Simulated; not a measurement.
# Pt: single-point calculation

System: Pt (P2₁/m, 4 atoms in the cell).
Method: DFT PBE, scalar-relativistic, plane waves, PAW, PAW set soft_1, no spin polarisation.

The structure derives from a Materials Project entry. Figures and captions count atoms from 1; the log counts them from 0 in places.

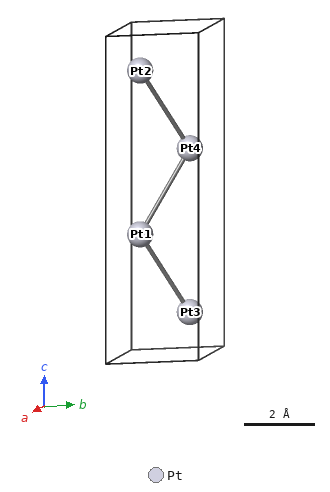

Fig. 1: The input geometry (ball-and-stick view of the cell of the calculation, seen slightly off an axis; atoms are numbered from 1 in the order of the input).

## Input file
```yaml
crystal:
  lattice:
    - [2.7585277425, 0.0, 0.0]
    - [-1.3792638713, 2.3889551021, 0.0]
    - [0.0, 0.0, 9.5613355052]
  atoms:
    - { symbol: Pt, position: [0.5823229435, 0.2550564332, 0.375] }
    - { symbol: Pt, position: [0.5823229435, 0.2550564332, 0.875] }
    - { symbol: Pt, position: [0.4176770565, 0.7449435668, 0.125] }
    - { symbol: Pt, position: [0.4176770565, 0.7449435668, 0.625] }
basis:
  ecutwfc: 420
kpoints:
  mp_grid: { grid: [18, 18, 6] }
hamiltonian:
  xc: pbe
  pseudopotentials: { kind: paw, paw: { folder: soft_1 } }
scf:
  occupations: { method: gaussian, width: 0.15 }
output:
  forces: true
  stress: true
  eigenvalues: true
  write_density: true
  write_potential: true
  elf: true
  volumetric_format: npy
```

Hardware: 4 threads of Arm Neoverse N1, 98 GiB of memory available, shared host.

Launched with:
```bash
dft run input.yaml --threads 4 --pin off --max-ram 8192MiB --backend cpu --events-out ev --progress --plain --runs-dir out
```

## Output
```
Engine: dft, aarch64-unknown-linux-gnu
Pseudopotentials: kind: paw
Pseudopotential: Pt, paw, valence charge 18, recommended cutoff 420 eV (normal), [file]
Functional definition: PBE
  parameter kappa = 0.804
  parameter beta = 0.06672455060314922
  exchange = pbe_x(kappa = kappa, mu = beta*pi^2/3)
  correlation = pbe_c(beta = beta)
Crystal: 4 atoms, lattice volume = 63.009 Å³
Basis set: ecut = 420 eV, 1201 PW (Γ), exchange–correlation on 40×40×128 points (8 copies of the dense FFT grid, shifted against one another)
Bands: 44, of which v1, the nominal top of the filled ones, is band 36 counted from 1 (35 counted from 0)
Symmetry: 8 space group operations
Space group: P21/m (ITA 11), of the structure as read, at distance tolerance 4.0e-5 Å
k-points: 656 of 1944
Non-local potential: Pt, projectors of the file, l = 0: 3, l = 1: 2, l = 2: 2, l = 3: 1
PAW form: soft (Blöchl's): semilocal exchange-correlation on the pseudo side does not see the compensation charge
PAW one-centre angular grid: Pt, 590 points (default); XC on 64 Gauss nodes
Initial density: superposition of atomic densities (chi_scale 0.1, normalization cell)
Initial wavefunctions: pseudopotential atomic-orbital guess
Functional: x = pbe(κ = 0.804, μ = 0.2195149727645171), c = pbe(β = 0.06672455060314922)
SCF iter   1: F=—  HF=-50100.040302 eV  |F-HF|=—  |Δ(HF+E_count)|=         —  Δρ=8.78e-2  dr2=4.51e0  ethr=3.10e-3  ⟨swp⟩=5.4  Hψ=91488  notcnv=0  defer=21
preconditioner: auto → Kerker (q_TF=auto, 2.790 Å⁻¹)  [metal: Δε(μ)=0.002 eV  Ē_g=8.957 eV  σ=0.150 eV  W_gap=0.01  n_scr=26 (ndim 8)  ℏωp=29.6 eV  f_vac=0.000  D(μ)=5.18/eV (n_scr^D=64)]
SCF iter   2: F=—  HF=-50098.995319 eV  |F-HF|=—  |Δ(HF+E_count)|=    1.04e0  Δρ=4.60e-2  dr2=1.22e0  ethr=3.10e-3  ⟨swp⟩=2.9  Hψ=50237  notcnv=0  defer=1363
SCF iter   3: F=—  HF=-50098.648088 eV  |F-HF|=—  |Δ(HF+E_count)|=   3.47e-1  Δρ=6.61e-3  dr2=1.48e-2  ethr=1.70e-3  ⟨swp⟩=2.0  Hψ=43834  notcnv=0  defer=1363
SCF iter   4: F=—  HF=-50098.649648 eV  |F-HF|=—  |Δ(HF+E_count)|=   1.56e-3  Δρ=1.08e-3  dr2=7.04e-4  ethr=2.05e-5  ⟨swp⟩=1.5  Hψ=40574  notcnv=0  defer=1352
SCF iter   5: F=—  HF=-50098.649739 eV  |F-HF|=—  |Δ(HF+E_count)|=   9.16e-5  Δρ=3.36e-4  dr2=4.97e-5  ethr=9.78e-7  ⟨swp⟩=2.0  Hψ=40270  notcnv=0  defer=1352
SCF iter   6: F=—  HF=-50098.649678 eV  |F-HF|=—  |Δ(HF+E_count)|=   6.18e-5  Δρ=5.39e-5  dr2=1.34e-6  ethr=6.90e-8  ⟨swp⟩=2.7  Hψ=53195  notcnv=0  defer=1352
SCF iter   7: F=-50098.649678 eV  HF=-50098.649678 eV  |F-HF|=1.23e-8  |Δ(HF+E_count)|=   2.78e-7  Δρ=9.39e-6  dr2=4.26e-8  ethr=1.39e-10  ⟨swp⟩=12.2  Hψ=184713  notcnv=0
SCF 1 converged in 7 iterations: F = -50098.649678 eV  dr2 = 4.26e-8
  greatest PAW one-centre occupation: 1.000 electrons in one spin orbital (limit 2), on the Pt atom at site 3 (counted from 0), in its partial waves of l = 0
```

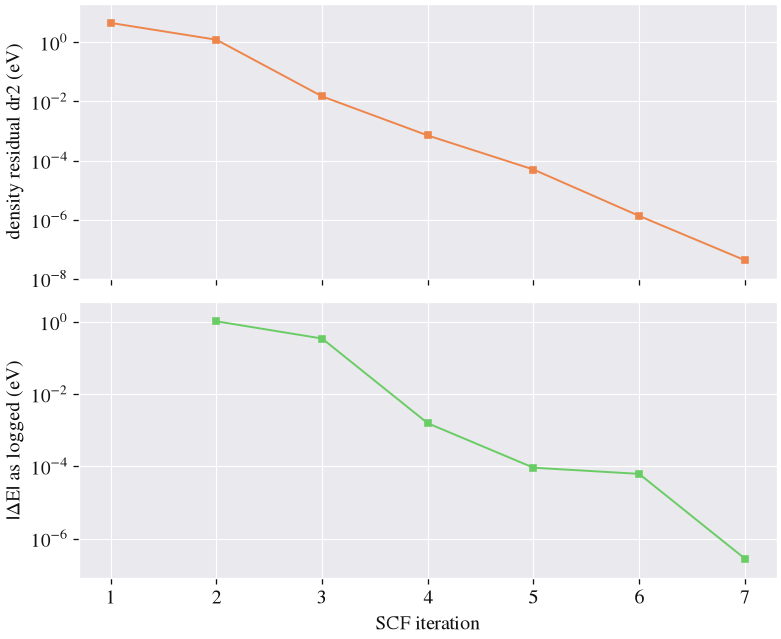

Fig. 2: Convergence of the self-consistent field: density residual dr2 and size of the energy change against the SCF iteration. The residual falls at every step.

```
SCF converged after 7 iterations
Free energy (F): -50098.649678 eV
Harris-Foulkes:  -50098.649678 eV  (|F-HF|=1.23e-8)
Internal energy: -50098.587073 eV  (E = F + TS)
E sigma→0 (E₀):  -50098.618375 eV
Entropy (-TS):   -0.062605 eV (-15.651 meV/atom)
Fermi energy:    22.059184 eV
--- Per-component energies (eV) ---
  E_band       = -596.427034
  E_kinetic    = 2385.368161
  E_local      = -5959.489402  (includes V_loc(G=0)·N_el)
  E_nonlocal   = 814.971692
  E_hartree    = 2258.466237
  E_xc         = -928.524965
  E_vxc        = -1084.467914  (∫ρ·V_xc dr)
  E_paw        = -37935.139994  (= ΣΔE_a)
  E_vpaw       = -1269.735739  (= ΣTr[D̂ρ^β])
  E_aug_tail   = 0.004532  (compensation charges beyond the density's cutoff)
  E_ewald      = -10734.243334
  E_smearing   = -0.062605  (= −TS)
  E_closure    = 0.000000  (closes the sum)
  Σ components = -50098.649678   (vs F -50098.649678, Δ=0.00e0)
--- Forces (eV/Å), atoms counted from 1 ---
  atom   1  Pt    -0.28023812     0.25495669     0.00000000
  atom   2  Pt    -0.28023812     0.25495669     0.00000000
  atom   3  Pt     0.28023812    -0.25495669    -0.00000000
  atom   4  Pt     0.28023812    -0.25495669    -0.00000000
  max |Σ_I F_I| component: 6.51e-19 eV/Å
--- Stress (GPa, compression-positive) ---
       -0.682377       0.658154      -0.000000
        0.658153       1.182106       0.000000
       -0.000000       0.000000       4.343085
  P = ⅓ Tr σ = 1.6143 GPa (16.143 kbar)
--- Band table (eV; the first three rows and the last of 656) ---
  k-point 0: bands = ["-76.3672", "-76.3551", "-76.3551", "-76.3429", "-30.6490", "-30.4685", "-30.4685", "-30.4261", "-30.3758", "-30.3758", "-30.3538", "-30.3005", "-30.2946", "-30.2946", "-30.2916", "-30.2527", "12.3191", "14.0711", "14.0711", "15.0027", "17.5873", "17.9188", "17.9188", "18.5212", "18.6243", "18.6243", "18.7896", "18.7896", "18.8484", "18.9198", "19.2156", "19.6169", "20.8850", "20.9999", "20.9999", "21.2135", "21.2817", "21.2817", "21.3448", "22.3033", "26.9589", "33.9333", "33.9333", "37.1102"]
  k-point 1: bands = ["-76.3668", "-76.3582", "-76.3519", "-76.3433", "-30.6427", "-30.5129", "-30.4337", "-30.4253", "-30.3728", "-30.3691", "-30.3547", "-30.3003", "-30.2962", "-30.2929", "-30.2922", "-30.2587", "12.3797", "13.6430", "14.4409", "14.9924", "17.5877", "17.7317", "18.2469", "18.5245", "18.6361", "18.6429", "18.7242", "18.8311", "18.8822", "18.8987", "19.1978", "19.6592", "20.6677", "20.9062", "21.0453", "21.2122", "21.2437", "21.3132", "21.3437", "22.2590", "27.3465", "32.5237", "35.1558", "37.0595"]
  k-point 2: bands = ["-76.3656", "-76.3612", "-76.3490", "-76.3446", "-30.6242", "-30.5566", "-30.4232", "-30.4209", "-30.3674", "-30.3576", "-30.3433", "-30.2997", "-30.2976", "-30.2951", "-30.2910", "-30.2749", "12.5584", "13.2173", "14.7084", "14.9549", "17.5907", "17.6413", "18.5374", "18.5876", "18.6292", "18.6942", "18.7838", "18.8421", "18.8920", "18.9797", "19.1474", "19.7548", "20.3619", "20.4232", "20.9644", "21.1352", "21.2661", "21.3167", "21.6529", "22.1290", "28.3247", "31.0515", "36.0566", "36.9015"]
  k-point 655: bands = ["-76.3356", "-76.3356", "-76.3269", "-76.3269", "-30.7702", "-30.7702", "-30.7460", "-30.7460", "-30.4649", "-30.4649", "-30.4326", "-30.4326", "-30.3933", "-30.3933", "-30.3192", "-30.3192", "15.3671", "15.3671", "15.8130", "15.8130", "16.7024", "16.7024", "17.0829", "17.0829", "19.0816", "19.0816", "19.8663", "19.8663", "21.2075", "21.2075", "21.3214", "21.3214", "22.4084", "22.4084", "22.4917", "22.4917", "23.5410", "23.5410", "25.2731", "25.2731", "28.9626", "28.9626", "29.1885", "29.1885"]
```

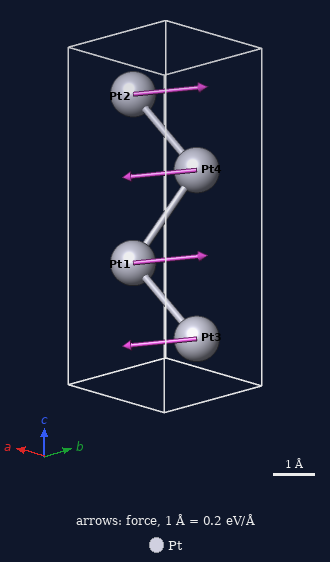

Fig. 3: Forces on the atoms as pink arrows (ball-and-stick view of the cell of the calculation, seen at an oblique angle; atoms are numbered from 1 in the order of the input). The largest act on all 4 Pt atoms (0.38 eV/Å). The geometry is not a stationary point of this energy.

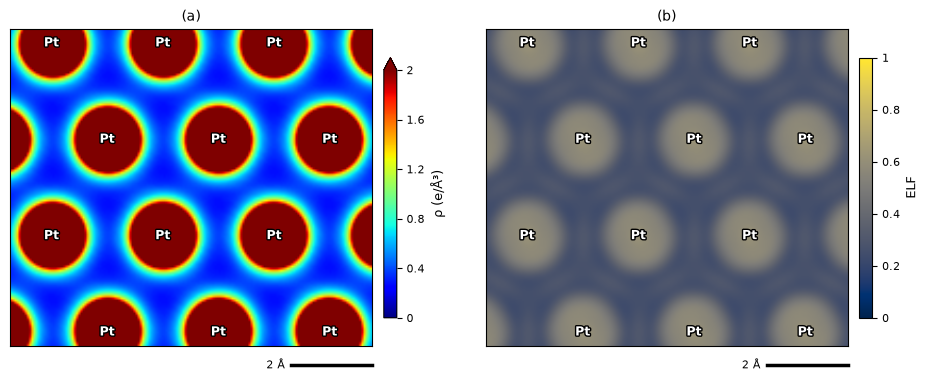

Fig. 4: (a) valence electron density; (b) ELF on the (001) plane of the calculation cell. Pt–Pt (2.76 Å): ρ at the midpoint is about 0.38 e/Å³; the ELF is about 0.30 at the midpoint (no shared electron pair). Away from the nuclei the density in this plane falls to 0.27 e/Å³ at its lowest. The strong features right at Pt lie inside the PAW spheres (semicore, d or f shells) and say nothing about bonding. In a PAW calculation such maps are meaningful between the atoms, not at the nuclei.

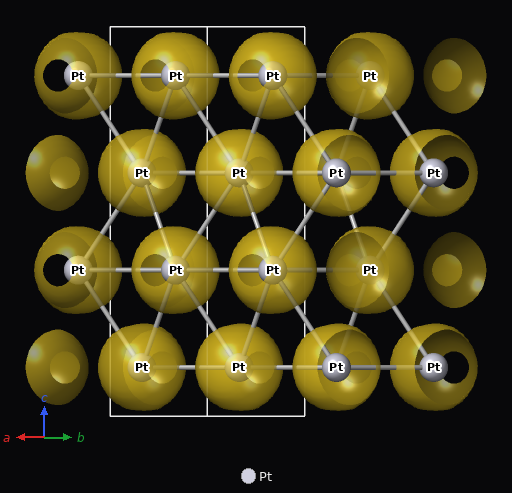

Fig. 5: Isosurface of the valence pseudo-density at 0.6 e/Å³ (yellow), seen along [110]. Sticks mark near contacts. The outline is the calculation cell. At this value the density breaks into separate islands; it holds about 80 % of the electrons treated as valence (semicore included). It is pinched off along the Pt–Pt (2.69 Å), Pt–Pt (2.76 Å) and Pt–Pt (2.89 Å) contacts. On the grid the lowest density along these lines, outside the cores, is 0.43 e/Å³ (Pt–Pt, 2.69 Å), 0.38 e/Å³ (Pt–Pt, 2.76 Å) and 0.31 e/Å³ (Pt–Pt, 2.89 Å).

## Key numbers

- outcome: converged
- space group (tolerance 0.01 Å): P2₁/m (11)
- electrons treated: 72
- free energy: −50098.6497 eV
- Fermi energy: 22.059 eV
- gap on the k-point mesh: none (metallic)
- pressure: 1.61 GPa
- largest force (length of the vector): 0.379 eV/Å
- wall time: 48 s (CPU time 3.1 min)
- peak memory: 1.3 GiB

## Notes

Spin–orbit coupling is left out, which matters for Pt.
